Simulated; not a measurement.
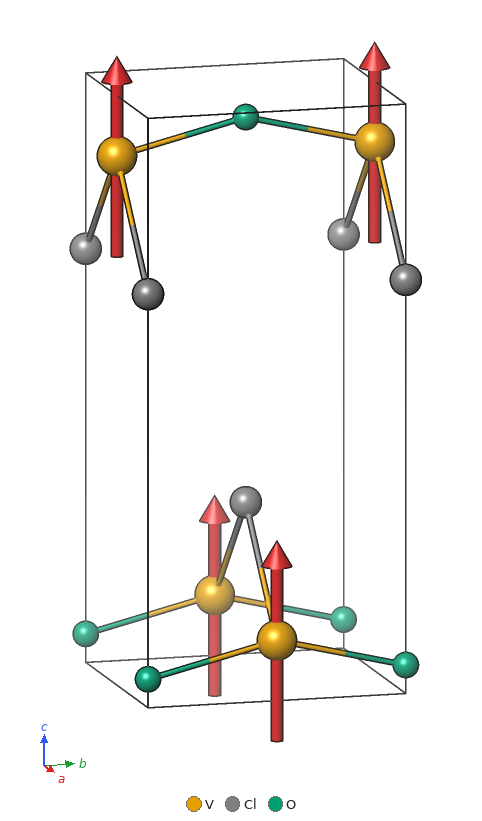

The structure above is drawn in ball-and-stick style and viewed slightly off an axis. Atoms at the boundary of the simulation cell (the box) are drawn once for each face, edge or corner they touch. Arrows are the site magnetic moments above 0.25 μB (those induced on non-metal atoms are left out); longer means larger, in their computed directions (spin part only); red points roughly along the largest moment (counted as +), blue roughly against it and purple across it.

This is the state reached for VClO. Computational set-up: unnamed code, DFT PBE, spin-orbit coupling, plane waves, PAW, cutoff 420 eV, an 8×8×4 sampling of the Brillouin zone, Gaussian smearing of 0.05 eV, spinor wavefunctions.

### Which kind of magnetic order is this?

Ferromagnetic (within this cell). Site moments: 2 V +1.7 μB. The net spin moment of the whole cell is 4.0 μB, including what lies between the atoms and on sites without an arrow.

Provenance: a structure as deposited in the Crystallography Open Database. It was relaxed at fixed volume with DFT PBE, spin-orbit coupling, plane waves, PAW.

Timing: the PBE fixed-volume relaxation with spin-orbit coupling behind this (6 atoms in its input) took 3.2 min of wall time on 4 threads of Arm Neoverse V2, with a peak memory of 1.5 GiB. Command: `dft run input.yaml --threads 4 --pin off --max-ram 7168MiB --backend cpu --events-out ev --progress --plain --runs-dir out`. The host was shared, and the program was a development build.
